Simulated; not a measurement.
**V_P-Be_B in BP (F-43m), charge −1**

How does the lattice of BP (F-43m) respond to V_P-Be_B at charge −1, and which states lie at the filling edge? The model is a cell of 54 host atoms with 1 site emptied and Be put on another atom's site.

Main program and level: unnamed code; plane-wave PAW DFT, r2SCAN; relaxation and single points of a defect supercell at fixed charge in a uniform background.

**1. Starting point**

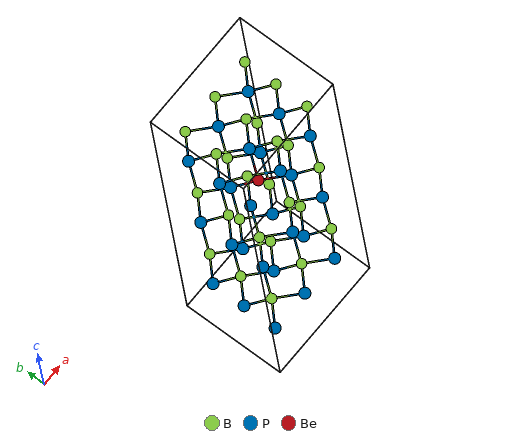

Start, viewed slightly off an axis; boron green, phosphorus blue, beryllium red.

The cell holds 53 atoms: 26 B, 26 P and 1 Be. Cell: a = 9.623 Å, b = 9.623 Å, c = 9.623 Å, α = 60.0°, β = 60.0°, γ = 60.0°. It derives from BP (space group F-43m). Nearest the centre at fractional (0.292, 0.625, 0.625): Be34 at 0.98 Å, P15 at 2.47 Å, P11 at 2.47 Å, P27 at 2.47 Å, B16 at 2.47 Å, B28 at 2.47 Å, B32 at 2.47 Å, B5 at 3.35 Å. The cell carries charge −1.

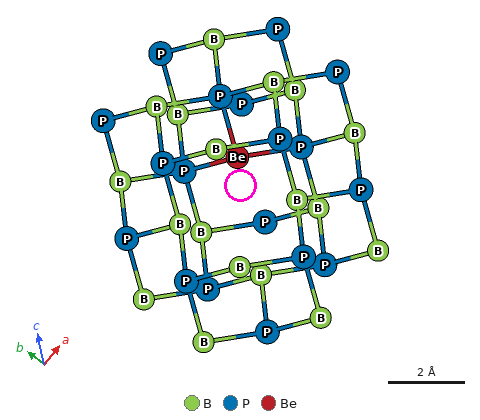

The atoms within 5 Å of the centre. A ring marks the centre wherever it is empty.

Screening for the image-charge correction: ε∞ = 9.31, ε0 = 9.42, computed on the host (DFPT, PBEsol, on the r2SCAN cell), and a cell off the functional's own equilibrium shifts the ionic part.

The cell's shortest repeat is 9.6 Å.

The run is spin-polarised, with the moment locked to 1 μB.

**2. Relaxing the atoms, r2SCAN**

Each atom starts 0.05 Å or so off its site in a random direction: a symmetric start keeps its symmetry, and would miss off-centre moves and Jahn–Teller distortions. Forces are taken on a 2×2×2 shifted mesh. The cell holds 1 electron more than the neutral one, with a uniform background that keeps it neutral on the whole. The electron count is odd, so at least one spin is unpaired; this run locks the moment at 1 μB.

Contents of qm1_M1.relax/input.yaml:

```yaml
crystal:
  lattice:
    - [0.0, 6.80455623, 6.80455623]
    - [6.80455623, 0.0, 6.80455623]
    - [6.80455623, 6.80455623, 0.0]
  atoms:
    - { symbol: B, position: [0.0, 0.0, 0.0] }
    - { symbol: P, position: [0.25, 0.25, 0.25] }
    - { symbol: B, position: [0.0, 0.0, 0.33333333] }
    - { symbol: P, position: [0.25, 0.25, 0.58333333] }
    - { symbol: B, position: [0.0, 0.0, 0.66666667] }
    - { symbol: P, position: [0.25, 0.25, 0.91666667] }
    - { symbol: B, position: [0.0, 0.33333333, 0.0] }
    - { symbol: P, position: [0.25, 0.58333333, 0.25] }
    - { symbol: B, position: [0.0, 0.33333333, 0.33333333] }
    - { symbol: B, position: [0.0, 0.33333333, 0.66666667] }
    - { symbol: P, position: [0.25, 0.58333333, 0.91666667] }
    - { symbol: B, position: [0.0, 0.66666667, 0.0] }
    - { symbol: P, position: [0.25, 0.91666667, 0.25] }
    - { symbol: B, position: [0.0, 0.66666667, 0.33333333] }
    - { symbol: P, position: [0.25, 0.91666667, 0.58333333] }
    - { symbol: B, position: [0.0, 0.66666667, 0.66666667] }
    - { symbol: P, position: [0.25, 0.91666667, 0.91666667] }
    - { symbol: B, position: [0.33333333, 0.0, 0.0] }
    - { symbol: P, position: [0.58333333, 0.25, 0.25] }
    - { symbol: B, position: [0.33333333, 0.0, 0.33333333] }
    - { symbol: P, position: [0.58333333, 0.25, 0.58333333] }
    - { symbol: B, position: [0.33333333, 0.0, 0.66666667] }
    - { symbol: P, position: [0.58333333, 0.25, 0.91666667] }
    - { symbol: B, position: [0.33333333, 0.33333333, 0.0] }
    - { symbol: P, position: [0.58333333, 0.58333333, 0.25] }
    - { symbol: B, position: [0.33333333, 0.33333333, 0.33333333] }
    - { symbol: P, position: [0.58333333, 0.58333333, 0.58333333] }
    - { symbol: B, position: [0.33333333, 0.33333333, 0.66666667] }
    - { symbol: P, position: [0.58333333, 0.58333333, 0.91666667] }
    - { symbol: B, position: [0.33333333, 0.66666667, 0.0] }
    - { symbol: P, position: [0.58333333, 0.91666667, 0.25] }
    - { symbol: B, position: [0.33333333, 0.66666667, 0.33333333] }
    - { symbol: P, position: [0.58333333, 0.91666667, 0.58333333] }
    - { symbol: Be, position: [0.33333333, 0.66666667, 0.66666667] }
    - { symbol: P, position: [0.58333333, 0.91666667, 0.91666667] }
    - { symbol: B, position: [0.66666667, 0.0, 0.0] }
    - { symbol: P, position: [0.91666667, 0.25, 0.25] }
    - { symbol: B, position: [0.66666667, 0.0, 0.33333333] }
    - { symbol: P, position: [0.91666667, 0.25, 0.58333333] }
    - { symbol: B, position: [0.66666667, 0.0, 0.66666667] }
    - { symbol: P, position: [0.91666667, 0.25, 0.91666667] }
    - { symbol: B, position: [0.66666667, 0.33333333, 0.0] }
    - { symbol: P, position: [0.91666667, 0.58333333, 0.25] }
    - { symbol: B, position: [0.66666667, 0.33333333, 0.33333333] }
    - { symbol: P, position: [0.91666667, 0.58333333, 0.58333333] }
    - { symbol: B, position: [0.66666667, 0.33333333, 0.66666667] }
    - { symbol: P, position: [0.91666667, 0.58333333, 0.91666667] }
    - { symbol: B, position: [0.66666667, 0.66666667, 0.0] }
    - { symbol: P, position: [0.91666667, 0.91666667, 0.25] }
    - { symbol: B, position: [0.66666667, 0.66666667, 0.33333333] }
    - { symbol: P, position: [0.91666667, 0.91666667, 0.58333333] }
    - { symbol: B, position: [0.66666667, 0.66666667, 0.66666667] }
    - { symbol: P, position: [0.91666667, 0.91666667, 0.91666667] }
  host:
    repeats: [3, 3, 3]
    atoms:
      - { symbol: B, position: [0.0, 0.0, 0.0] }
      - { symbol: P, position: [0.75, 0.75, 0.75] }
total_charge: -1
basis:
  ecutwfc: 500
  xc_grid: 2
hamiltonian:
  xc: r2scan
  pseudopotentials: { kind: paw, paw: { folder: soft_1 } }
kpoints:
  mp_grid: { grid: [2, 2, 2], shift: [0.5, 0.5, 0.5] }
magnetization:
  spin_polarized: true
  initial_magnetization: 1
  spin_locking: { lock_magnetization: hard }
scf:
  occupations: { method: fixed }
  max_iter: 60
output:
  forces: true
  charged_corrections:
    epsilon: 9.31
    static_epsilon: 9.42
    defect_position: [0.291667, 0.625, 0.625]
relax:
  f_tol: 0.02
  max_steps: 80
  random_displacement: { amplitude: 0.05, seed: 6922 }
checkpoint:
  write: "../qm1_M1.relax.run"
  compress: false
  write_wavefunctions: true
  write_every: 100000
```

The run is started by

```
> dft run input.yaml --threads 4 --pin off --max-ram 7536MiB --backend cpu --events-out ev --progress --plain --runs-dir out
```

Numbers of over 12 decimals in the logs are rounded to 6 here.

Log:

```text
[... repeated set-up lines and file paths are left out, and long positions are rounded to six places ...]
Warning: This run holds its total moment fixed (magnetization.spin_locking.lock_magnetization: hard) and mixes its density by anderson or broyden (scf.mixing.algorithm, typed or taken by auto). [...]
Engine: dft, aarch64-unknown-linux-gnu
Pseudopotentials: kind: paw
Pseudopotential: B, paw, valence charge 3, recommended cutoff 500 eV (meta_gga), soft_1/B.paw
Pseudopotential: P, paw, valence charge 5, recommended cutoff 500 eV (meta_gga), soft_1/P.paw
Pseudopotential: Be, paw, valence charge 2, recommended cutoff 500 eV (meta_gga), soft_1/Be.paw
Functional definition: r2SCAN
  parameter k0 = 0.174
  parameter k1 = 0.065
  parameter a1 = 4.9479
  exchange = r2scan_x(k0 = k0, k1 = k1, a1 = a1)
  correlation = r2scan_c
Crystal: 53 atoms, lattice volume = 630.129 Å³
Basis set: ecut = 500 eV, 16049 PW (Γ), exchange–correlation on 144×144×144 points (8 copies of the dense FFT grid, shifted against one another)
Bands: 159, of which v1, the nominal top of the filled ones, is band 106 counted from 1 (105 counted from 0)
Symmetry: 1 space group operations
k-points: 4 of 8 (time reversal used)
Non-local potential: B, projectors of the file, l = 0: 2, l = 1: 2, l = 2: 1
Non-local potential: P, projectors of the file, l = 0: 2, l = 1: 2, l = 2: 1
Non-local potential: Be, projectors of the file, l = 0: 2, l = 1: 2, l = 2: 1
PAW form: soft (Blöchl's): semilocal exchange-correlation on the pseudo side does not see the compensation charge
PAW frozen core: B, regenerated for the run's functional (the file was generated under x = pbe(κ = 0.804, μ = 0.219515), c = pbe(β = 0.066725))
PAW frozen core: P, regenerated for the run's functional (the file was generated under x = pbe(κ = 0.804, μ = 0.219515), c = pbe(β = 0.066725))
PAW frozen core: Be, regenerated for the run's functional (the file was generated under x = pbe(κ = 0.804, μ = 0.219515), c = pbe(β = 0.066725))
PAW one-centre angular grid: B, 302 points (default); XC on 223 of its mesh's 2233 points in the sphere
PAW one-centre angular grid: P, 302 points (default); XC on 160 Gauss nodes
PAW one-centre angular grid: Be, 302 points (default); XC on 224 Gauss nodes
Initial density: superposition of atomic densities (chi_scale 0.1, normalization cell, long waves kept (reshape's long-wave potential 0.06 eV rms))
Starting moments: Σ|m| = 1 μB on 53 of 53 sites
Initial wavefunctions: pseudopotential atomic-orbital guess
Functional: x = r2scan, c = r2scan; τ floored in thin density (d = 2e-4 eV/Å³)
SCF iter   1: F=—  HF=-23919.993980 eV  |F-HF|=—  |Δ(HF+E_count)|=         —  Δρ=4.14e-2 (↑4.14e-2 ↓4.14e-2)  dr2=4.59e1  dr2_τ=1.34e0  dr2_m=5.17e-2  M=1.000 μB ∫|m|=1.006 μB  β_m=1.20  ethr=3.10e-3  ⟨swp⟩=6.0  Hψ=4891  notcnv=0  defer=404
preconditioner: auto → Resta (q_TF=auto, 2.274 Å⁻¹)  ε∞=4.5  [insulator: Δε(μ)=0.112 eV  Ē_g=11.539 eV  n_scr=136 (ndim 8)  ℏωp=21.5 eV  f_vac=0.000  ε∞_Penn≈4.5]
spin=Collinear: Resta preconditioning applied to the charge; magnetization (m = ρ↑ − ρ↓) channel mixes plain (no charge-response kernel on spin).
SCF iter   2: F=—  HF=-23914.457198 eV  |F-HF|=—  |Δ(HF+E_count)|=    5.54e0  Δρ=2.88e-2 (↑2.88e-2 ↓2.88e-2)  dr2=2.10e1  dr2_τ=4.42e-2  dr2_m=3.37e-3  M=1.000 μB ∫|m|=1.147 μB  β_m=1.20  ethr=3.10e-3  ⟨swp⟩=2.6  Hψ=2018  notcnv=0  defer=401  κ⁻¹=1.0e0(r=1)
SCF iter   3: F=—  HF=-23911.432713 eV  |F-HF|=—  |Δ(HF+E_count)|=    3.02e0  Δρ=1.01e-2 (↑1.01e-2 ↓1.00e-2)  dr2=2.35e0  dr2_τ=9.39e-3  dr2_m=2.01e-3  M=1.000 μB ∫|m|=1.322 μB  β_m=1.20  ethr=3.10e-3  ⟨swp⟩=2.9  Hψ=1799  notcnv=0  defer=405  κ⁻¹=6.5e-2(r=2)
SCF iter   4: F=—  HF=-23911.355246 eV  |F-HF|=—  |Δ(HF+E_count)|=   7.75e-2  Δρ=4.85e-3 (↑4.85e-3 ↓4.84e-3)  dr2=6.21e-1  dr2_τ=1.77e-3  dr2_m=4.59e-4  M=1.000 μB ∫|m|=1.283 μB  β_m=1.20  ethr=1.12e-3  ⟨swp⟩=3.0  Hψ=1699  notcnv=0  defer=408  κ⁻¹=7.0e-3(r=3)
SCF iter   5: F=—  HF=-23911.331032 eV  |F-HF|=—  |Δ(HF+E_count)|=   2.42e-2  Δρ=1.01e-3 (↑1.01e-3 ↓9.59e-4)  dr2=1.90e-2  dr2_τ=3.48e-4  dr2_m=7.89e-4  M=1.000 μB ∫|m|=1.225 μB  β_m=1.20  ethr=2.94e-4  ⟨swp⟩=3.1  Hψ=2001  notcnv=0  defer=410  κ⁻¹=2.6e-4(r=4)
SCF iter   6: F=—  HF=-23911.340326 eV  |F-HF|=—  |Δ(HF+E_count)|=   9.29e-3  Δρ=6.81e-4 (↑6.76e-4 ↓6.81e-4)  dr2=6.62e-3  dr2_τ=1.46e-4  dr2_m=2.54e-5  M=1.000 μB ∫|m|=1.258 μB  β_m=1.20  ethr=9.03e-6  ⟨swp⟩=3.8  Hψ=1660  notcnv=0  defer=412  κ⁻¹=1.1e-4(r=5)
SCF iter   7: F=—  HF=-23911.342514 eV  |F-HF|=—  |Δ(HF+E_count)|=   2.19e-3  Δρ=3.07e-4 (↑2.90e-4 ↓3.07e-4)  dr2=1.23e-3  dr2_τ=2.67e-5  dr2_m=4.15e-5  M=1.000 μB ∫|m|=1.266 μB  β_m=1.20  ethr=3.14e-6  ⟨swp⟩=2.2  Hψ=1794  notcnv=0  defer=412  κ⁻¹=3.1e-5(r=6)
SCF iter   8: F=—  HF=-23911.343600 eV  |F-HF|=—  |Δ(HF+E_count)|=   1.09e-3  Δρ=9.68e-5 (↑9.68e-5 ↓9.57e-5)  dr2=1.67e-4  dr2_τ=1.45e-6  dr2_m=2.80e-6  M=1.000 μB ∫|m|=1.256 μB  β_m=1.20  ethr=5.81e-7  ⟨swp⟩=3.0  Hψ=1675  notcnv=0  defer=412  κ⁻¹=5.3e-6(r=7)
SCF iter   9: F=—  HF=-23911.343698 eV  |F-HF|=—  |Δ(HF+E_count)|=   9.82e-5  Δρ=4.21e-5 (↑4.21e-5 ↓4.13e-5)  dr2=3.81e-5  dr2_τ=1.90e-7  dr2_m=1.02e-6  M=1.000 μB ∫|m|=1.253 μB  β_m=1.20  ethr=7.93e-8  ⟨swp⟩=2.8  Hψ=1598  notcnv=0  defer=412  κ⁻¹=1.2e-6(r=8)
SCF iter  10: F=—  HF=-23911.343718 eV  |F-HF|=—  |Δ(HF+E_count)|=   1.99e-5  Δρ=1.54e-5 (↑1.54e-5 ↓1.45e-5)  dr2=5.45e-6  dr2_τ=9.12e-8  dr2_m=1.83e-7  M=1.000 μB ∫|m|=1.253 μB  β_m=1.20  ethr=4.74e-9  ⟨swp⟩=5.6  Hψ=3800  notcnv=0  κ⁻¹=3.3e-7(r=8)
SCF iter  11: F=-23911.343721 eV  HF=-23911.343720 eV  |F-HF|=7.60e-7  |Δ(HF+E_count)|=   1.94e-6  Δρ=7.95e-6 (↑7.95e-6 ↓7.82e-6)  dr2=1.61e-6  dr2_τ=3.39e-8  dr2_m=2.34e-8  M=1.000 μB ∫|m|=1.253 μB  ethr=2.58e-9  ⟨swp⟩=5.0  Hψ=3145  notcnv=0
SCF 1 converged in 11 iterations: F = -23911.343721 eV  dr2 = 1.61e-6
  greatest PAW one-centre occupation: 0.772 electrons in one spin orbital (limit 2), on the P atom at site 14 (counted from 0), in its partial waves of l = 0
relax step   1: F+E_penalty+E_count = -23911.34372059 eV  Δ(F+E_penalty+E_count) = +0.000e0 eV  max|allowed force component| = 2.136e0 eV/Å  Δτ_max = 0.0000 Å  (11 SCF iters, dr2 threshold 1.00e-5 eV, accepted)
[... the SCF cycles and remarks between the steps are left out from here to the last step ...]
relax step   2: F+E_penalty+E_count = -23912.87556624 eV  Δ(F+E_penalty+E_count) = -1.532e0 eV  max|allowed force component| = 1.073e0 eV/Å  Δτ_max = 0.0973 Å  (8 SCF iters, dr2 threshold 1.00e-4 eV, accepted)
[...]
relax step   9: F+E_penalty+E_count = -23913.33277043 eV  Δ(F+E_penalty+E_count) = -7.795e-5 eV  max|allowed force component| = 5.693e-3 eV/Å  Δτ_max = 0.0056 Å  (7 SCF iters, accepted)
relax step  10: F+E_penalty+E_count = -23913.33277673 eV  Δ(F+E_penalty+E_count) = -6.306e-6 eV  max|allowed force component| = 2.224e-3 eV/Å  Δτ_max = 0.0008 Å  (5 SCF iters, accepted)
SCF iter   1: F=—  HF=-23913.332779 eV  |F-HF|=—  |Δ(HF+E_count)|=         —  Δρ=9.39e-6 (↑9.33e-6 ↓9.39e-6)  dr2=2.00e-6  dr2_τ=1.86e-7  dr2_m=9.39e-8  M=1.000 μB ∫|m|=1.295 μB  β_m=1.20  ethr=1.01e-8  ⟨swp⟩=5.0  Hψ=2553  notcnv=0  defer=404
SCF iter   2: F=—  HF=-23913.332779 eV  |F-HF|=—  |Δ(HF+E_count)|=   4.54e-7  Δρ=6.86e-6 (↑6.86e-6 ↓6.09e-6)  dr2=1.10e-6  dr2_τ=2.83e-9  dr2_m=1.30e-8  M=1.000 μB ∫|m|=1.295 μB  β_m=1.20  ethr=9.47e-10  ⟨swp⟩=2.0  Hψ=1884  notcnv=0  defer=405  κ⁻¹=1.0e0(r=1)
SCF iter   3: F=—  HF=-23913.332779 eV  |F-HF|=—  |Δ(HF+E_count)|=   6.92e-8  Δρ=3.79e-6 (↑3.79e-6 ↓3.31e-6)  dr2=3.02e-7  dr2_τ=7.54e-10  dr2_m=3.45e-9  M=1.000 μB ∫|m|=1.295 μB  β_m=1.20  ethr=5.23e-10  ⟨swp⟩=2.9  Hψ=1635  notcnv=0  defer=406  κ⁻¹=2.5e-1(r=2)
SCF iter   4: F=—  HF=-23913.332779 eV  |F-HF|=—  |Δ(HF+E_count)|=   1.38e-8  Δρ=1.33e-6 (↑1.24e-6 ↓1.33e-6)  dr2=3.52e-8  dr2_τ=2.08e-10  dr2_m=3.72e-10  M=1.000 μB ∫|m|=1.295 μB  β_m=1.20  ethr=4.74e-11  ⟨swp⟩=3.0  Hψ=4118  notcnv=0  κ⁻¹=2.3e-2(r=3)
SCF iter   5: F=-23913.332779 eV  HF=-23913.332779 eV  |F-HF|=6.12e-9  |Δ(HF+E_count)|=   1.27e-8  Δρ=8.28e-7 (↑7.99e-7 ↓8.28e-7)  dr2=1.48e-8  dr2_τ=3.03e-11  dr2_m=4.84e-11  M=1.000 μB ∫|m|=1.295 μB  ethr=1.67e-11  ⟨swp⟩=4.0  Hψ=2753  notcnv=0
SCF 11 converged in 5 iterations: F = -23913.332779 eV  dr2 = 1.48e-8
relax step  11: F+E_penalty+E_count = -23913.33277905 eV  Δ(F+E_penalty+E_count) = -2.312e-6 eV  max|allowed force component| = 9.845e-4 eV/Å  Δτ_max = 0.0004 Å  (5 SCF iters, accepted)
NSCF: frozen V_eff on 4 k-points
the band table was solved once a step of the walk had ended and its energy, with any forces and stress, was formed, with the checks that follow a solve (7994 applications of the Hamiltonian). They found nothing against the state; [...]
iter 1 solved again at ethr=6.97e-12 eV; its pass at ethr=3.10e-3 eV (dr2=1.47e-8 eV) is discarded
SCF iter   1: F=—  HF=-23913.332779 eV  |F-HF|=—  |Δ(HF+E_count)|=         —  Δρ=8.28e-7 (↑7.99e-7 ↓8.28e-7)  dr2=1.47e-8  dr2_τ=3.04e-11  dr2_m=4.85e-11  M=1.000 μB ∫|m|=1.295 μB  β_m=1.20  ethr=6.97e-12  ⟨swp⟩=1.0  Hψ=3536  notcnv=0
SCF iter   2: F=-23913.332779 eV  HF=-23913.332779 eV  |F-HF|=4.39e-9  |Δ(HF+E_count)|=   3.71e-9  Δρ=6.32e-7 (↑6.16e-7 ↓6.32e-7)  dr2=8.50e-9  dr2_τ=1.75e-11  dr2_m=6.03e-12  M=1.000 μB ∫|m|=1.295 μB  ethr=6.96e-12  ⟨swp⟩=3.0  Hψ=2140  notcnv=0
SCF 12 converged in 2 iterations: F = -23913.332779 eV  dr2 = 8.50e-9
NSCF: frozen V_eff on 4 k-points
the band table was solved once a step of the walk had ended and its energy, with any forces and stress, was formed, with the checks that follow a solve (4835 applications of the Hamiltonian). They found nothing against the state; [...]
SCF converged after 2 iterations
Stability not checked: this state was not tested for a lower state beside it, because the mixer in use, unlike msr1, does not test its closes by its own steps (another_mixer; see scf.mixing.algorithm and scf.lower_state_search)
Magnetization: 1.0000 μB (106.0000 up, 105.0000 down)
Absolute magnetization: 1.2988 μB (∫|ρ↑−ρ↓|, with the PAW one-centre terms)
Spin contamination: 0.0360 ħ² per cell (⟨S²⟩ above its minimum at these occupations)
Per-site moments (μB) at R_I (Å): [(0.00241947, 0.810815), (-0.00038426, 0.800792), (0.00208515, 0.809701), [... 50 left out ...]
Free energy (F): -23913.332779 eV
Harris-Foulkes:  -23913.332779 eV  (|F-HF|=4.39e-9)
Internal energy: -23913.332779 eV  (E = F + TS)
E sigma→0 (E₀):  -23913.332779 eV
Fermi energy:    10.082905 (↑ 10.157642, ↓ 8.629414) eV
--- Per-component energies (eV) ---
  E_band       = 442.482340
  E_kinetic    = 3165.954615
  E_local      = -1816.060825  (includes V_loc(G=0)·N_el)
  E_nonlocal   = 1018.956640
  E_hartree    = 538.095739
  E_xc         = -2664.642100
  E_vxc        = -2864.699786  (∫ρ·V_xc dr)
  E_paw        = -16847.408619  (= ΣΔE_a)
  E_vpaw       = -267.904177  (= ΣTr[D̂ρ^β])
  E_aug_tail   = 0.000008  (compensation charges beyond the density's cutoff)
  E_vtau       = 130.044499  (kinetic-family band-sum trace: ∫τ·v_τ [+ j·A + Jᵃ·Aᵃ] dr)
  E_ewald      = -7305.374814
  E_core_change = -2.853423  (= ΣΔE_core)
  E_smearing   = -0.000000  (= −TS)
  E_closure    = -0.000000  (closes the sum)
  E_deformation_potential = -15.863436  (in the stress; not in F)
  Σ components = -23913.332779   (vs F -23913.332779, Δ=0.00e0)
--- Forces (eV/Å), atoms counted from 1 ---
  atom   1  B     -0.00005053    -0.00016335    -0.00011467
  atom   2  P      0.00002373     0.00005215    -0.00028544
  [... 2 atoms left out ...]
  atom   5  B      0.00001031    -0.00008488    -0.00011067
  [... 5 atoms left out ...]
  atom  11  P     -0.00060936    -0.00063442     0.00027941
  atom  12  B      0.00001276    -0.00018795    -0.00001950
  [... 2 atoms left out ...]
  atom  15  P     -0.00015129    -0.00019582     0.00033230
  atom  16  B     -0.00062391    -0.00006795     0.00047494
  [... 3 atoms left out ...]
  atom  20  B     -0.00003627    -0.00001385    -0.00000846
  [... 6 atoms left out ...]
  atom  27  P     -0.00032913    -0.00017779     0.00030212
  atom  28  B     -0.00084917    -0.00000846    -0.00069651
  [... 3 atoms left out ...]
  atom  32  B      0.00017507    -0.00022334    -0.00103863
  [... 1 atom left out ...]
  atom  34  Be     0.00037206    -0.00013523    -0.00019856
  [... 19 atoms left out ...]
  max |Σ_I F_I| component: 6.70e-3 eV/Å
--- Charged-cell corrections in eV (Makov–Payne, q = -1.000 e, ε = 9.420) ---
  F (periodic)     = -23913.332779  (uncorrected; the corrections below are reported, never added to it)
  E_corr1          = +0.257494  (monopole, q²α_M/2εL)
  F Makov-Payne    = -23913.075285  (F + E_corr1; no measured alignment; for a localised charge, not one spread in a band: unchecked)
  no potential alignment in this run, which stands beside a crystal: run the host's input off dft write-host-input, and read the two finished runs by dft place-levels (neither reads a slab, a wire or a sheet, whose cell leaves a vacuum)
--- Band table (eV; the first three rows and the last of 8) ---
  k-point 0 ↑: bands = ["-7.2379", "-6.2245", "-5.6228", "-5.6219", [... 151 left out ...] "15.1668", "15.4193", "15.4243", "15.5657"]
  k-point 1 ↑: bands = ["-6.9202", "-6.5341", "-6.2381", "-5.9351", [... 151 left out ...] "15.1874", "15.2474", "15.2570", "15.4671"]
  [... further k-points left out ...]
--- Relaxed structure (11 steps of the walk, 10 accepted, 0 SCFs on fresh bases) ---
  F+E_penalty+E_count = -23913.33277905 eV   max|allowed force component| = 9.845e-4 eV/Å
  atoms:
    - { symbol: B, position: [3.335467460405294e-5, -0.000312, 0.001217] }
    - { symbol: P, position: [0.250903, 0.249880, 0.251215] }
    [... 2 atoms left out ...]
    - { symbol: B, position: [-0.000838, 0.002902, 0.666755] }
    [... 5 atoms left out ...]
    - { symbol: P, position: [0.246736, 0.579643, 0.918120] }
    - { symbol: B, position: [-0.000866, 0.665369, 0.004094] }
    [... 2 atoms left out ...]
    - { symbol: P, position: [0.246767, 0.916919, 0.581225] }
    - { symbol: B, position: [-0.012199, 0.672717, 0.672968] }
    [... 3 atoms left out ...]
    - { symbol: B, position: [0.332378, 0.002809, 0.333642] }
    [... 6 atoms left out ...]
    - { symbol: P, position: [0.584015, 0.579674, 0.581226] }
    - { symbol: B, position: [0.339789, 0.320803, 0.672926] }
    [... 3 atoms left out ...]
    - { symbol: B, position: [0.337672, 0.670559, 0.326475] }
    [... 1 atom left out ...]
    - { symbol: Be, position: [0.319821, 0.652708, 0.652896] }
    [... 19 atoms left out ...]
```

It took 12 min on 4 threads of Arm Neoverse V1, shared host; peak memory 3.5 GiB; 46 min of CPU time.

[end of part 1 of 2]

[Logs are printed without paths, hosts, clocks, repeated set-up lines and the standing remarks that a program may print on its own settings, such as how far it seeks lower states.]

[Hosts, paths, dates, database ids (printed as entryN), source tags and the programs' standing remarks are cut or masked in the printed files.]

[A defect's name tells the site on which it was built; relaxed atoms can leave that site.]

[For some hosts the program warned that the k-mesh of the response run may be too coarse for force constants and the static dielectric constant; such warnings are not shown here.]
